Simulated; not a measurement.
# Optical response of CdS (Greenockite), part 2 of 2

Aim: the dielectric function of CdS (Greenockite), and the optical constants that follow from it. The cell comes from an older database entry, whose edges can differ from later determinations, mostly by under a per cent.

DFT, PBE, plane-wave PAW, default files, scalar-relativistic, independent-particle optical response without local fields.

So far. Step 2 (Ground state and bands): There is a gap, 1.20 eV on the path, so no carriers' term is needed. The cell is left with a pressure of 2.1 GPa and forces up to 0.07 eV/Å, as it stands unrelaxed at this level.

The database entry behind the starting cell differs from later determinations by our own check (about 0.35 % long), so it need not match the best structure at ambient conditions.

## Step 3: Spectrum (continued)

The loss function −Im 1/ε at q → 0 has structure finer than the step of the table below, so its rows give means over 0.5 eV, whole bins alone (the curve runs from 0 to 14 eV). Peaks (eV: height): E ∥ x or y 12.40: 1.14, 13.50: 1.26; E ∥ z 12.40: 1.29, 13.50: 1.17.

Table of loss function −Im 1/ε at q → 0 by energy loss; means over each step:

| energy loss (eV) | E ∥ x or y | E ∥ z |
| --- | --- | --- |
| 0.5 | 0 | 0 |
| 1.0 | 0.00126 | 6.7e-4 |
| 1.5 | 0.0200 | 0.0187 |
| 2.0 | 0.0289 | 0.0297 |
| 2.5 | 0.0316 | 0.0338 |
| 3.0 | 0.0325 | 0.0355 |
| 3.5 | 0.0405 | 0.0363 |
| 4.0 | 0.0542 | 0.0380 |
| 4.5 | 0.0835 | 0.0687 |
| 5.0 | 0.0995 | 0.106 |
| 5.5 | 0.103 | 0.164 |
| 6.0 | 0.120 | 0.104 |
| 6.5 | 0.0954 | 0.0927 |
| 7.0 | 0.144 | 0.144 |
| 7.5 | 0.133 | 0.148 |
| 8.0 | 0.130 | 0.121 |
| 8.5 | 0.202 | 0.189 |
| 9.0 | 0.268 | 0.281 |
| 9.5 | 0.329 | 0.362 |
| 10.0 | 0.415 | 0.376 |
| 10.5 | 0.544 | 0.460 |
| 11.0 | 0.513 | 0.584 |
| 11.5 | 0.575 | 0.573 |
| 12.0 | 0.817 | 0.817 |
| 12.5 | 1.04 | 1.13 |
| 13.0 | 0.965 | 0.938 |
| 13.5 | 1.20 | 1.11 |

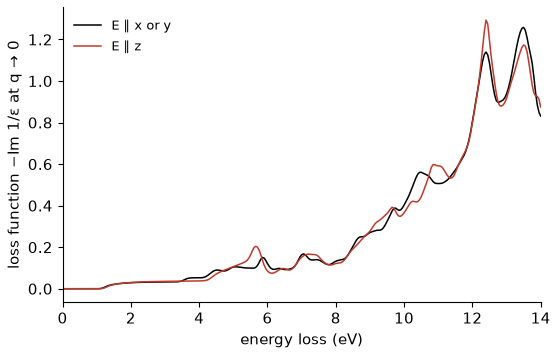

Loss function −Im 1/ε at q → 0 against energy loss.

The reflectivity at normal incidence has structure finer than the step of the table below, so its rows give means over 1 eV, whole bins alone (the curve runs from 0 to 14 eV). Peaks (eV: height): E ∥ x or y 5.7: 31.5, 6.8: 41.3, 8.3: 51.5, 11.8: 32.4; E ∥ z 4.4: 35.0, 6.8: 41.6, 8.2: 52.6, 10.0: 36.0, 11.9: 32.8.

The reflectivity at normal incidence by photon energy; means over each step:

| photon energy (eV) | E ∥ x or y (%) | E ∥ z (%) |
| --- | --- | --- |
| 1 | 20.4 | 20.6 |
| 2 | 21.0 | 21.4 |
| 3 | 22.7 | 22.3 |
| 4 | 27.7 | 29.0 |
| 5 | 27.4 | 32.1 |
| 6 | 28.3 | 25.3 |
| 7 | 35.6 | 35.5 |
| 8 | 45.8 | 45.0 |
| 9 | 41.0 | 41.0 |
| 10 | 34.6 | 34.2 |
| 11 | 28.2 | 29.9 |
| 12 | 28.4 | 29.2 |
| 13 | 18.3 | 16.7 |

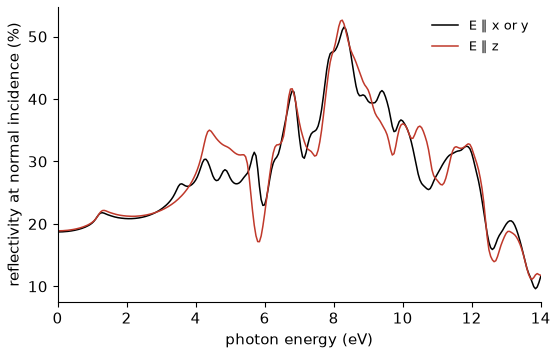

Reflectivity at normal incidence, plotted against photon energy.

Values under 1 per cm are given as 1. The absorption coefficient by photon energy:

| photon energy (eV) | E ∥ x or y (1/cm) | E ∥ z (1/cm) |
| --- | --- | --- |
| 0 | 1 | 1 |
| 1 | 17.6 | 3.24 |
| 2 | 55860 | 59349 |
| 3 | 1.1e5 | 1.1e5 |
| 4 | 3.1e5 | 2.5e5 |
| 5 | 6.3e5 | 8.0e5 |
| 6 | 6.4e5 | 4.6e5 |
| 7 | 1.2e6 | 1.3e6 |
| 8 | 1.8e6 | 1.9e6 |
| 9 | 1.4e6 | 1.4e6 |
| 10 | 1.3e6 | 1.4e6 |
| 11 | 1.2e6 | 1.1e6 |
| 12 | 1.1e6 | 1.1e6 |
| 13 | 1.0e6 | 1.0e6 |
| 14 | 9.3e5 | 9.1e5 |

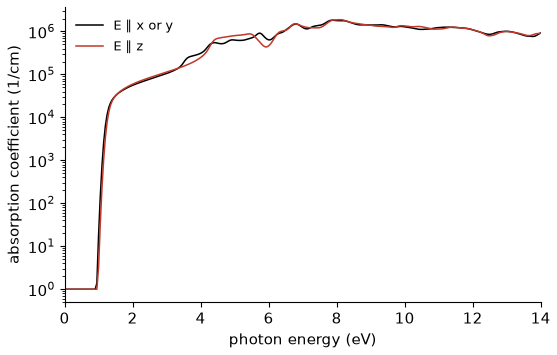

Absorption coefficient, plotted against photon energy.

From ε follow the optical constants at some laser and lamp lines:

| wavelength (nm) | n xy | k xy | R (%) xy | 1/α xy | n z | k z | R (%) z | 1/α z |
| --- | --- | --- | --- | --- | --- | --- | --- | --- |
| 1064 | 2.71 | 0.031 | 21.3 | 2.7 µm | 2.71 | 0.015 | 21.3 | 5.7 µm |
| 633 | 2.65 | 0.273 | 20.9 | 185 nm | 2.68 | 0.289 | 21.3 | 175 nm |
| 532 | 2.65 | 0.296 | 20.9 | 143 nm | 2.67 | 0.320 | 21.3 | 132 nm |
| 405 | 2.76 | 0.353 | 22.6 | 91 nm | 2.73 | 0.378 | 22.3 | 85 nm |
| 365 | 2.91 | 0.438 | 24.8 | 66 nm | 2.81 | 0.420 | 23.5 | 69 nm |
| 308 | 2.95 | 0.781 | 27.3 | 31 nm | 3.14 | 0.628 | 28.3 | 39 nm |
| 248 | 2.48 | 1.246 | 27.4 | 16 nm | 2.47 | 1.580 | 32.0 | 12 nm |

Rows near the edge hang on the gap, which this functional as a rule makes too small, and phonon-assisted absorption is left out.

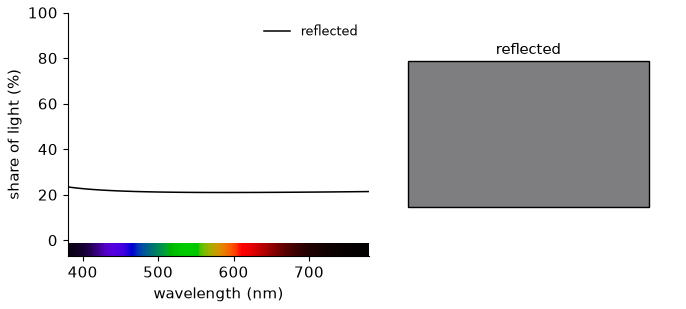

Light reflected across the visible range, with the colour that it makes of daylight (sRGB).

In reflection the computed colour is grey: x = 0.311, y = 0.326, luminous reflectivity 21 %.

The f-sum over the summed bands holds 21.0 of the cell's 52 electrons outside the frozen cores, 20 of which lie in bands more than 12 eV below the Fermi level, whose transitions come at higher energies. Up to 14 eV the strength has a mean oscillator energy of 6.1 eV, close to the main peak.

## Step 4: What came out

```json
{
 "gap on the path": "1.20 eV",
 "least direct gap on the path": "1.20 eV",
 "electronic dielectric constant ε∞, mean over x, y and z (by symmetry where fewer were run) (independent particles)": "6.40",
 "absorption onset, first axis (α over 10⁴ cm⁻¹, or the direct gap if that lies higher)": "1.24 eV",
 "main peak of Im epsilon, first axis": "6.69 eV",
 "photocurrent from vertical transitions in a film 500 nm thick on a perfect mirror (two passes), AM1.5G, no front reflection, all carriers collected": "37.8 mA/cm²"
}
```

In words: At this level (PBE, independent particles) CdS has a mean ε∞ = 6.40 and n = 2.58 at 1550 nm (E ∥ x); absorption sets in near 1.2 eV, and Im ε peaks at 6.7 eV (E ∥ x). The gap on the path is direct, 1.20 eV. The absorption coefficient passes 10⁴ cm⁻¹ at 1.24 eV, in the infrared, so it absorbs across the visible. Distinct maxima of Im ε, read by a parabola through the highest points, lie at 4.33 eV (7.0), 5.68 eV (7.6), 6.69 eV (10) and 7.74 eV (8.4) for E ∥ x or y. The static values by axis are 6.37 (xy), 6.44 (z). The f-sum over the summed bands holds 21.0 of the cell's 52 electrons outside the frozen cores, 20 of which lie in bands more than 12 eV below the Fermi level, whose transitions come at higher energies. Up to 14 eV the strength has a mean oscillator energy of 6.1 eV, close to the main peak. In reflection the computed colour is grey: x = 0.311, y = 0.326, luminous reflectivity 21 %. Excitons and phonon-assisted transitions are missing, and so are local fields; PBE gaps are as a rule too small, which pulls the onset down and ε∞ up. In the base run ε includes the program's bounded estimate of what the bands above those summed add.

Run times and hardware (PBE, CdS, 4 atoms, k-mesh 7×7×4, cutoff 420 eV), all on 4 threads of Arm Neoverse V2, shared host:

| run | dense mesh | wall time |
| --- | --- | --- |
| SCF and bands | – | 3.3 s |
| SCF and optical response | 6×6×4 | 42 s |

[Logs are printed without paths, hosts, clocks, repeated set-up lines and the standing remarks that a program may print on its own settings, such as how far it seeks lower states.]

[Hosts, paths, dates, database ids (printed as entryN), source tags and the programs' standing remarks are cut or masked in the printed files.]
